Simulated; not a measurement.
**ScIn26As27: field-gradient calculation (part 1 of 3)**

The run: field-gradient calculation of ScIn26As27 (defect cell, 54 atoms in the cell). Method and program: DFT, PBE, plane waves, PAW, no spin polarisation.

The structure derives from an entry of the Crystallography Open Database.

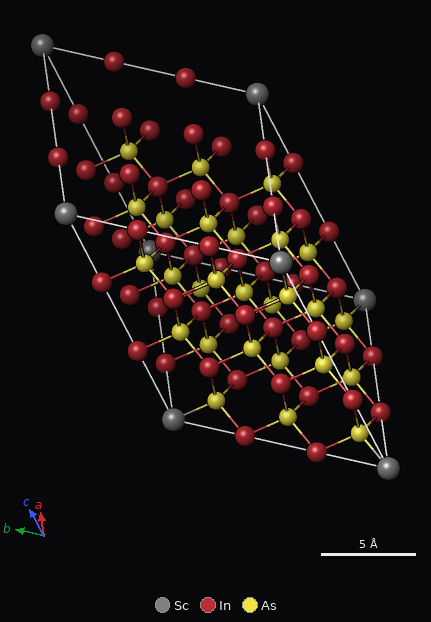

Figure 1. The structure (ball-and-stick view of the cell of the calculation, seen at an oblique angle). An atom can appear more than once, as a periodic image.

Input:
```yaml
crystal:
  lattice:
    - [0.0, 9.054, 9.054]
    - [9.054, 0.0, 9.054]
    - [9.054, 9.054, 0.0]
  atoms:
    - { symbol: Sc, position: [0.0, 0.0, 0.0] }
    - { symbol: In, position: [0.0, 0.0, 0.3333333333] }
    - { symbol: In, position: [0.0, 0.0, 0.6666666667] }
    - { symbol: In, position: [0.0, 0.3333333333, 0.0] }
    - { symbol: In, position: [0.0, 0.3333333333, 0.3333333333] }
    - { symbol: In, position: [0.0, 0.3333333333, 0.6666666667] }
    - { symbol: In, position: [0.0, 0.6666666667, 0.0] }
    - { symbol: In, position: [0.0, 0.6666666667, 0.3333333333] }
    - { symbol: In, position: [0.0, 0.6666666667, 0.6666666667] }
    - { symbol: In, position: [0.3333333333, 0.0, 0.0] }
    - { symbol: In, position: [0.3333333333, 0.0, 0.3333333333] }
    - { symbol: In, position: [0.3333333333, 0.0, 0.6666666667] }
    - { symbol: In, position: [0.3333333333, 0.3333333333, 0.0] }
    - { symbol: In, position: [0.3333333333, 0.3333333333, 0.3333333333] }
    - { symbol: In, position: [0.3333333333, 0.3333333333, 0.6666666667] }
    - { symbol: In, position: [0.3333333333, 0.6666666667, 0.0] }
    - { symbol: In, position: [0.3333333333, 0.6666666667, 0.3333333333] }
    - { symbol: In, position: [0.3333333333, 0.6666666667, 0.6666666667] }
    - { symbol: In, position: [0.6666666667, 0.0, 0.0] }
    - { symbol: In, position: [0.6666666667, 0.0, 0.3333333333] }
    - { symbol: In, position: [0.6666666667, 0.0, 0.6666666667] }
    - { symbol: In, position: [0.6666666667, 0.3333333333, 0.0] }
    - { symbol: In, position: [0.6666666667, 0.3333333333, 0.3333333333] }
    - { symbol: In, position: [0.6666666667, 0.3333333333, 0.6666666667] }
    - { symbol: In, position: [0.6666666667, 0.6666666667, 0.0] }
    - { symbol: In, position: [0.6666666667, 0.6666666667, 0.3333333333] }
    - { symbol: In, position: [0.6666666667, 0.6666666667, 0.6666666667] }
    - { symbol: As, position: [0.0833333333, 0.0833333333, 0.0833333333] }
    - { symbol: As, position: [0.0833333333, 0.0833333333, 0.4166666667] }
    - { symbol: As, position: [0.0833333333, 0.0833333333, 0.75] }
    - { symbol: As, position: [0.0833333333, 0.4166666667, 0.0833333333] }
    - { symbol: As, position: [0.0833333333, 0.4166666667, 0.4166666667] }
    - { symbol: As, position: [0.0833333333, 0.4166666667, 0.75] }
    - { symbol: As, position: [0.0833333333, 0.75, 0.0833333333] }
    - { symbol: As, position: [0.0833333333, 0.75, 0.4166666667] }
    - { symbol: As, position: [0.0833333333, 0.75, 0.75] }
    - { symbol: As, position: [0.4166666667, 0.0833333333, 0.0833333333] }
    - { symbol: As, position: [0.4166666667, 0.0833333333, 0.4166666667] }
    - { symbol: As, position: [0.4166666667, 0.0833333333, 0.75] }
    - { symbol: As, position: [0.4166666667, 0.4166666667, 0.0833333333] }
    - { symbol: As, position: [0.4166666667, 0.4166666667, 0.4166666667] }
    - { symbol: As, position: [0.4166666667, 0.4166666667, 0.75] }
    - { symbol: As, position: [0.4166666667, 0.75, 0.0833333333] }
    - { symbol: As, position: [0.4166666667, 0.75, 0.4166666667] }
    - { symbol: As, position: [0.4166666667, 0.75, 0.75] }
    - { symbol: As, position: [0.75, 0.0833333333, 0.0833333333] }
    - { symbol: As, position: [0.75, 0.0833333333, 0.4166666667] }
    - { symbol: As, position: [0.75, 0.0833333333, 0.75] }
    - { symbol: As, position: [0.75, 0.4166666667, 0.0833333333] }
    - { symbol: As, position: [0.75, 0.4166666667, 0.4166666667] }
    - { symbol: As, position: [0.75, 0.4166666667, 0.75] }
    - { symbol: As, position: [0.75, 0.75, 0.0833333333] }
    - { symbol: As, position: [0.75, 0.75, 0.4166666667] }
    - { symbol: As, position: [0.75, 0.75, 0.75] }
  symmetry: { detect: false }
kpoints:
  mp_grid: { grid: [2, 2, 2] }
scf:
  occupations: { method: fermi_dirac, width: 0.01 }
hamiltonian:
  xc: pbe
  pseudopotentials: { kind: paw }
output:
  forces: true
  stress: true
  populations: true
  efg:
    quadrupole_moments_barn: { Sc: -0.22, In: 0.772, As: 0.311 }
    contact_densities: true
```

Machine: 4 threads of Arm Neoverse V1, 24 GiB of memory available, shared host.

Run as:
```bash
dft run input.yaml --threads 4 --pin off --max-ram 10240MiB --backend cpu --events-out ev --progress --plain --runs-dir out
```

What the program printed:
```
In: output.efg is read without spin–orbit coupling, which moves field gradients at and beside such atoms by some per cent and up to a factor of two; PAW files take it under magnetization.noncollinear and magnetization.spin_orbit
Engine: dft, aarch64-unknown-linux-gnu
Pseudopotentials: kind: paw
Pseudopotential: Sc, paw, valence charge 11, recommended cutoff 420 eV (normal), Sc.paw
Pseudopotential: In, paw, valence charge 13, recommended cutoff 420 eV (normal), In.paw
Pseudopotential: As, paw, valence charge 15, recommended cutoff 420 eV (normal), As.paw
Functional definition: PBE
  parameter kappa = 0.804
  parameter beta = 0.06672455060314922
  exchange = pbe_x(kappa = kappa, mu = beta*pi^2/3)
  correlation = pbe_c(beta = beta)
Crystal: 54 atoms, lattice volume = 1484.402 Å³
Basis set: ecut = 420 eV, 29003 PW (Γ), exchange–correlation on 180×180×180 points (8 copies of the dense FFT grid, shifted against one another)
Bands: 453, of which v1, the nominal top of the filled ones, is band 377 counted from 1 (376 counted from 0)
Symmetry: 1 space group operations
k-points: 8
Non-local potential: Sc, projectors of the file, l = 0: 3, l = 1: 2, l = 2: 3, l = 3: 1
Non-local potential: In, projectors of the file, l = 0: 2, l = 1: 2, l = 2: 2, l = 3: 2
Non-local potential: As, projectors of the file, l = 0: 2, l = 1: 2, l = 2: 3, l = 3: 1
PAW form: soft (Blöchl's): semilocal exchange-correlation on the pseudo side does not see the compensation charge
PAW one-centre angular grid: Sc, 590 points (default); XC on 64 Gauss nodes
PAW one-centre angular grid: In, 590 points (default); XC on 64 Gauss nodes
PAW one-centre angular grid: As, 590 points (default); XC on 64 Gauss nodes
Initial density: superposition of atomic densities (neutral atoms: chi_scale 0, normalization atom), corrected by the library's trained network
Initial wavefunctions: pseudopotential atomic-orbital guess
Functional: x = pbe(κ = 0.804, μ = 0.2195149727645171), c = pbe(β = 0.06672455060314922)
SCF iter   1: F=—  HF=-278807.885845 eV  |F-HF|=—  |Δ(HF+E_count)|=         —  Δρ=2.16e-3  dr2=1.80e-1  ethr=1.77e-3  ⟨swp⟩=6.0  Hψ=14151  notcnv=0  defer=78
preconditioner: auto → LDOS  [insulator: Δε(μ)=1.046 eV  Ē_g=13.634 eV  σ=0.010 eV  W_gap=0.69  n_scr=338 (ndim 8)  ℏωp=21.0 eV  f_vac=0.103  D(μ)=17.71/eV (n_scr^D=64)  ε∞_Penn≈3.4  β→1.0]
SCF iter   2: F=—  HF=-278807.841393 eV  |F-HF|=—  |Δ(HF+E_count)|=   4.45e-2  Δρ=9.19e-4  dr2=2.71e-2  ethr=2.39e-5  ⟨swp⟩=3.0  Hψ=5132  notcnv=0  defer=555
SCF iter   3: F=—  HF=-278807.834890 eV  |F-HF|=—  |Δ(HF+E_count)|=   6.50e-3  Δρ=2.08e-4  dr2=2.14e-3  ethr=3.59e-6  ⟨swp⟩=2.0  Hψ=6130  notcnv=0  defer=555
SCF iter   4: F=—  HF=-278807.834406 eV  |F-HF|=—  |Δ(HF+E_count)|=   4.84e-4  Δρ=5.97e-5  dr2=1.75e-4  ethr=2.83e-7  ⟨swp⟩=2.0  Hψ=6129  notcnv=0  defer=555
SCF iter   5: F=—  HF=-278807.834369 eV  |F-HF|=—  |Δ(HF+E_count)|=   3.71e-5  Δρ=2.44e-5  dr2=3.15e-5  ethr=2.32e-8  ⟨swp⟩=2.0  Hψ=6078  notcnv=0  defer=555
SCF iter   6: F=—  HF=-278807.835039 eV  |F-HF|=—  |Δ(HF+E_count)|=   6.70e-4  Δρ=1.01e-5  dr2=5.06e-6  ethr=4.17e-9  ⟨swp⟩=2.0  Hψ=5553  notcnv=0  defer=555
SCF iter   7: F=—  HF=-278807.835038 eV  |F-HF|=—  |Δ(HF+E_count)|=   1.32e-6  Δρ=3.03e-6  dr2=3.85e-7  ethr=6.71e-10  ⟨swp⟩=2.0  Hψ=4974  notcnv=0  defer=555
SCF iter   8: F=-278807.835038 eV  HF=-278807.835038 eV  |F-HF|=2.16e-8  |Δ(HF+E_count)|=   8.44e-9  Δρ=1.09e-6  dr2=3.91e-8  ethr=1.33e-11  ⟨swp⟩=10.9  Hψ=17819  notcnv=0
SCF 1 converged in 8 iterations: F = -278807.835038 eV  dr2 = 3.91e-8
  greatest PAW one-centre occupation: 0.999 electrons in one spin orbital (limit 2), on the As atom at site 30 (counted from 0), in its partial waves of l = 2
SCF converged after 8 iterations
Free energy (F): -278807.835038 eV
Harris-Foulkes:  -278807.835038 eV  (|F-HF|=2.16e-8)
Internal energy: -278807.829441 eV  (E = F + TS)
E sigma→0 (E₀):  -278807.832240 eV
Entropy (-TS):   -0.005596 eV (-0.104 meV/atom)
Fermi energy:    7.828528 eV
--- Per-component energies (eV) ---
  E_band       = -8508.418432
  E_kinetic    = 9399.400670
  E_local      = -88030.036938  (includes V_loc(G=0)·N_el)
  E_nonlocal   = -8472.590459
  E_hartree    = 42612.253349
  E_xc         = -7849.127609
  E_vxc        = -4863.125490  (∫ρ·V_xc dr)
  E_paw        = -158551.628914  (= ΣΔE_a)
  E_vpaw       = -1766.580820  (= ΣTr[D̂ρ^β])
  E_aug_tail   = 0.000926  (compensation charges beyond the density's cutoff)
  E_ewald      = -67916.100466
  E_smearing   = -0.005596  (= −TS)
  E_closure    = 0.000000  (closes the sum)
  Σ components = -278807.835038   (vs F -278807.835038, Δ=0.00e0)
--- Forces (eV/Å), atoms counted from 1 ---
  atom   1  Sc    -0.00000012    -0.00000038    -0.00000006
  atom   2  In     0.01711433     0.01711420     0.04186669
  atom   3  In    -0.01711405    -0.01711424     0.04186557
  atom   4  In     0.01711403     0.04186648     0.01711414
  atom   5  In     0.00192436    -0.00192504    -0.00192462
  atom   6  In    -0.04186596    -0.01711402     0.01711408
  atom   7  In    -0.01711400     0.04186578    -0.01711405
  atom   8  In    -0.04186645     0.01711409    -0.01711413
  atom   9  In     0.00172784    -0.00172762    -0.00172751
  atom  10  In     0.04186629     0.01711410     0.01711434
  atom  11  In    -0.00192504     0.00192433    -0.00192453
  atom  12  In    -0.01711406    -0.04186582     0.01711429
  atom  13  In    -0.00192475    -0.00192476     0.00192441
  atom  14  In     0.00192460     0.00192456     0.00192512
  atom  15  In     0.00000011    -0.00000006    -0.00004236
  atom  16  In    -0.01711417     0.01711434    -0.04186593
  atom  17  In    -0.00000001    -0.00004258     0.00000008
  atom  18  In     0.00004222    -0.00000005    -0.00000001
  atom  19  In     0.04186573    -0.01711416    -0.01711407
  atom  20  In     0.01711424    -0.04186644    -0.01711411
  atom  21  In    -0.00172758     0.00172778    -0.00172768
  atom  22  In     0.01711421    -0.01711404    -0.04186610
  atom  23  In    -0.00004269    -0.00000013     0.00000014
  atom  24  In     0.00000001     0.00004235     0.00000009
  atom  25  In    -0.00172766    -0.00172790     0.00172786
  atom  26  In    -0.00000001    -0.00000013     0.00004262
  atom  27  In     0.00172781     0.00172759     0.00172762
  atom  28  As    -0.12965259    -0.12965259    -0.12965258
  atom  29  As    -0.00000003     0.00000001    -0.02971268
  atom  30  As     0.12965274     0.12965266    -0.12965269
  atom  31  As    -0.00000001    -0.02971262    -0.00000001
  atom  32  As     0.02971270    -0.00000000     0.00000003
  atom  33  As     0.00072059    -0.00072072     0.00149010
  atom  34  As     0.12965271    -0.12965261     0.12965257
  atom  35  As     0.00072061     0.00149013    -0.00072070
  atom  36  As    -0.00149007    -0.00072069    -0.00072064
  atom  37  As    -0.02971266     0.00000001    -0.00000004
  atom  38  As    -0.00000003     0.02971272     0.00000000
  atom  39  As    -0.00072078     0.00072067     0.00149005
  atom  40  As     0.00000002    -0.00000000     0.02971267
  atom  41  As     0.00026055     0.00026056     0.00026053
  atom  42  As    -0.00026060    -0.00026062     0.00026063
  atom  43  As    -0.00072076     0.00149005     0.00072067
  atom  44  As    -0.00026059     0.00026060    -0.00026061
  atom  45  As    -0.00149012     0.00072068     0.00072070
  atom  46  As    -0.12965264     0.12965267     0.12965264
  atom  47  As     0.00149006     0.00072066    -0.00072070
  atom  48  As    -0.00072074    -0.00149002    -0.00072064
  atom  49  As     0.00149003    -0.00072071     0.00072062
  atom  50  As     0.00026057    -0.00026057    -0.00026058
  atom  51  As     0.00072064    -0.00149011     0.00072072
  atom  52  As    -0.00072070    -0.00072065    -0.00149003
  atom  53  As     0.00072063     0.00072071    -0.00149014
  atom  54  As    -0.00000007    -0.00000004    -0.00000000
  max |Σ_I F_I| component: 1.78e-6 eV/Å
--- Stress (GPa, compression-positive) ---
        4.277819      -0.000000       0.000000
       -0.000000       4.277819       0.000000
        0.000000       0.000000       4.277819
  P = ⅓ Tr σ = 4.2778 GPa (42.778 kbar)
--- PAW observables at the nuclei: V_zz in 10²¹ V/m², potentials from the cell's mean, atoms counted from 1 ---
  atom   1  Sc V_zz =    +0.000001   η = 0.5655   by run symmetry: not_imposed   C_q = -0.0000 MHz
            electrostatic potential = -2368.239623 V   contact ρ = 48560.002257 e/Å³
  atom   2  In V_zz =    +0.603639   η = 0.5813   by run symmetry: not_imposed   C_q = +11.2681 MHz
            electrostatic potential = -7936.838529 V   contact ρ = 1133011.055474 e/Å³
  atom   3  In V_zz =    +0.603638   η = 0.5813   by run symmetry: not_imposed   C_q = +11.2680 MHz
            electrostatic potential = -7936.838525 V   contact ρ = 1133011.055465 e/Å³
  atom   4  In V_zz =    +0.603640   η = 0.5813   by run symmetry: not_imposed   C_q = +11.2681 MHz
            electrostatic potential = -7936.838529 V   contact ρ = 1133011.055473 e/Å³
  atom   5  In V_zz =    -0.027645   η = 0.0001   by run symmetry: not_imposed   C_q = -0.5160 MHz
            electrostatic potential = -7936.839664 V   contact ρ = 1133011.452668 e/Å³
  atom   6  In V_zz =    +0.603638   η = 0.5813   by run symmetry: not_imposed   C_q = +11.2680 MHz
            electrostatic potential = -7936.838526 V   contact ρ = 1133011.055470 e/Å³
  atom   7  In V_zz =    +0.603640   η = 0.5813   by run symmetry: not_imposed   C_q = +11.2681 MHz
            electrostatic potential = -7936.838526 V   contact ρ = 1133011.055463 e/Å³
  atom   8  In V_zz =    +0.603639   η = 0.5813   by run symmetry: not_imposed   C_q = +11.2680 MHz
            electrostatic potential = -7936.838528 V   contact ρ = 1133011.055476 e/Å³
  atom   9  In V_zz =    -0.022350   η = 0.0001   by run symmetry: not_imposed   C_q = -0.4172 MHz
            electrostatic potential = -7936.837612 V   contact ρ = 1133011.239297 e/Å³
  atom  10  In V_zz =    +0.603641   η = 0.5813   by run symmetry: not_imposed   C_q = +11.2681 MHz
            electrostatic potential = -7936.838528 V   contact ρ = 1133011.055479 e/Å³
  atom  11  In V_zz =    -0.027645   η = 0.0002   by run symmetry: not_imposed   C_q = -0.5160 MHz
            electrostatic potential = -7936.839663 V   contact ρ = 1133011.452660 e/Å³
  atom  12  In V_zz =    +0.603638   η = 0.5813   by run symmetry: not_imposed   C_q = +11.2680 MHz
            electrostatic potential = -7936.838526 V   contact ρ = 1133011.055469 e/Å³
  atom  13  In V_zz =    -0.027646   η = 0.0001   by run symmetry: not_imposed   C_q = -0.5161 MHz
            electrostatic potential = -7936.839663 V   contact ρ = 1133011.452664 e/Å³
  atom  14  In V_zz =    -0.027645   η = 0.0001   by run symmetry: not_imposed   C_q = -0.5160 MHz
            electrostatic potential = -7936.839663 V   contact ρ = 1133011.452664 e/Å³
  atom  15  In V_zz =    -0.003923   η = 0.8147   by run symmetry: not_imposed   C_q = -0.0732 MHz
            electrostatic potential = -7936.841686 V   contact ρ = 1133011.543647 e/Å³
  atom  16  In V_zz =    +0.603639   η = 0.5813   by run symmetry: not_imposed   C_q = +11.2681 MHz
            electrostatic potential = -7936.838527 V   contact ρ = 1133011.055472 e/Å³
  atom  17  In V_zz =    -0.003923   η = 0.8145   by run symmetry: not_imposed   C_q = -0.0732 MHz
            electrostatic potential = -7936.841686 V   contact ρ = 1133011.543649 e/Å³
  atom  18  In V_zz =    -0.003923   η = 0.8144   by run symmetry: not_imposed   C_q = -0.0732 MHz
            electrostatic potential = -7936.841684 V   contact ρ = 1133011.543644 e/Å³
  atom  19  In V_zz =    +0.603640   η = 0.5813   by run symmetry: not_imposed   C_q = +11.2681 MHz
            electrostatic potential = -7936.838526 V   contact ρ = 1133011.055471 e/Å³
  atom  20  In V_zz =    +0.603638   η = 0.5813   by run symmetry: not_imposed   C_q = +11.2680 MHz
            electrostatic potential = -7936.838528 V   contact ρ = 1133011.055475 e/Å³
  atom  21  In V_zz =    -0.022349   η = 0.0001   by run symmetry: not_imposed   C_q = -0.4172 MHz
            electrostatic potential = -7936.837612 V   contact ρ = 1133011.239297 e/Å³
  atom  22  In V_zz =    +0.603639   η = 0.5813   by run symmetry: not_imposed   C_q = +11.2681 MHz
            electrostatic potential = -7936.838527 V   contact ρ = 1133011.055461 e/Å³
  atom  23  In V_zz =    -0.003923   η = 0.8149   by run symmetry: not_imposed   C_q = -0.0732 MHz
            electrostatic potential = -7936.841687 V   contact ρ = 1133011.543655 e/Å³
  atom  24  In V_zz =    -0.003923   η = 0.8147   by run symmetry: not_imposed   C_q = -0.0732 MHz
            electrostatic potential = -7936.841685 V   contact ρ = 1133011.543642 e/Å³
  atom  25  In V_zz =    -0.022351   η = 0.0001   by run symmetry: not_imposed   C_q = -0.4172 MHz
            electrostatic potential = -7936.837612 V   contact ρ = 1133011.239290 e/Å³
  atom  26  In V_zz =    -0.003922   η = 0.8148   by run symmetry: not_imposed   C_q = -0.0732 MHz
            electrostatic potential = -7936.841686 V   contact ρ = 1133011.543647 e/Å³
  atom  27  In V_zz =    -0.022350   η = 0.0000   by run symmetry: not_imposed   C_q = -0.4172 MHz
            electrostatic potential = -7936.837612 V   contact ρ = 1133011.239298 e/Å³
  atom  28  As V_zz =   -13.280175   η = 0.0000   by run symmetry: not_imposed   C_q = -99.8662 MHz
            electrostatic potential = -4515.287060 V   contact ρ = 235493.820849 e/Å³
  atom  29  As V_zz =    +0.218935   η = 0.3895   by run symmetry: not_imposed   C_q = +1.6464 MHz
            electrostatic potential = -4515.011702 V   contact ρ = 235495.710756 e/Å³
  atom  30  As V_zz =   -13.280173   η = 0.0000   by run symmetry: not_imposed   C_q = -99.8662 MHz
            electrostatic potential = -4515.287060 V   contact ρ = 235493.820847 e/Å³
  atom  31  As V_zz =    +0.218935   η = 0.3895   by run symmetry: not_imposed   C_q = +1.6464 MHz
            electrostatic potential = -4515.011703 V   contact ρ = 235495.710757 e/Å³
  atom  32  As V_zz =    +0.218937   η = 0.3895   by run symmetry: not_imposed   C_q = +1.6464 MHz
            electrostatic potential = -4515.011703 V   contact ρ = 235495.710758 e/Å³
  atom  33  As V_zz =    +0.062338   η = 0.3664   by run symmetry: not_imposed   C_q = +0.4688 MHz
            electrostatic potential = -4515.016299 V   contact ρ = 235495.695006 e/Å³
  atom  34  As V_zz =   -13.280173   η = 0.0000   by run symmetry: not_imposed   C_q = -99.8662 MHz
            electrostatic potential = -4515.287060 V   contact ρ = 235493.820849 e/Å³
  atom  35  As V_zz =    +0.062337   η = 0.3664   by run symmetry: not_imposed   C_q = +0.4688 MHz
            electrostatic potential = -4515.016300 V   contact ρ = 235495.695009 e/Å³
  atom  36  As V_zz =    +0.062339   η = 0.3663   by run symmetry: not_imposed   C_q = +0.4688 MHz
            electrostatic potential = -4515.016297 V   contact ρ = 235495.695007 e/Å³
  atom  37  As V_zz =    +0.218935   η = 0.3895   by run symmetry: not_imposed   C_q = +1.6464 MHz
            electrostatic potential = -4515.011702 V   contact ρ = 235495.710755 e/Å³
  atom  38  As V_zz =    +0.218937   η = 0.3895   by run symmetry: not_imposed   C_q = +1.6464 MHz
            electrostatic potential = -4515.011703 V   contact ρ = 235495.710756 e/Å³
  atom  39  As V_zz =    +0.062339   η = 0.3664   by run symmetry: not_imposed   C_q = +0.4688 MHz
            electrostatic potential = -4515.016298 V   contact ρ = 235495.695007 e/Å³
  atom  40  As V_zz =    +0.218937   η = 0.3895   by run symmetry: not_imposed   C_q = +1.6464 MHz
            electrostatic potential = -4515.011702 V   contact ρ = 235495.710756 e/Å³
  atom  41  As V_zz =    -0.001655   η = 0.0019   by run symmetry: not_imposed   C_q = -0.0124 MHz
            electrostatic potential = -4515.017916 V   contact ρ = 235495.733295 e/Å³
  atom  42  As V_zz =    -0.001656   η = 0.0005   by run symmetry: not_imposed   C_q = -0.0125 MHz
            electrostatic potential = -4515.017914 V   contact ρ = 235495.733294 e/Å³
  atom  43  As V_zz =    +0.062339   η = 0.3663   by run symmetry: not_imposed   C_q = +0.4688 MHz
            electrostatic potential = -4515.016299 V   contact ρ = 235495.695008 e/Å³
  atom  44  As V_zz =    -0.001653   η = 0.0017   by run symmetry: not_imposed   C_q = -0.0124 MHz
            electrostatic potential = -4515.017916 V   contact ρ = 235495.733295 e/Å³
  atom  45  As V_zz =    +0.062340   η = 0.3663   by run symmetry: not_imposed   C_q = +0.4688 MHz
```

Cost: the run behind this (54 atoms in its input) took 3.8 min of wall time on 4 threads of Arm Neoverse V1. The machine was shared, so the time is rough. The program was a development build.
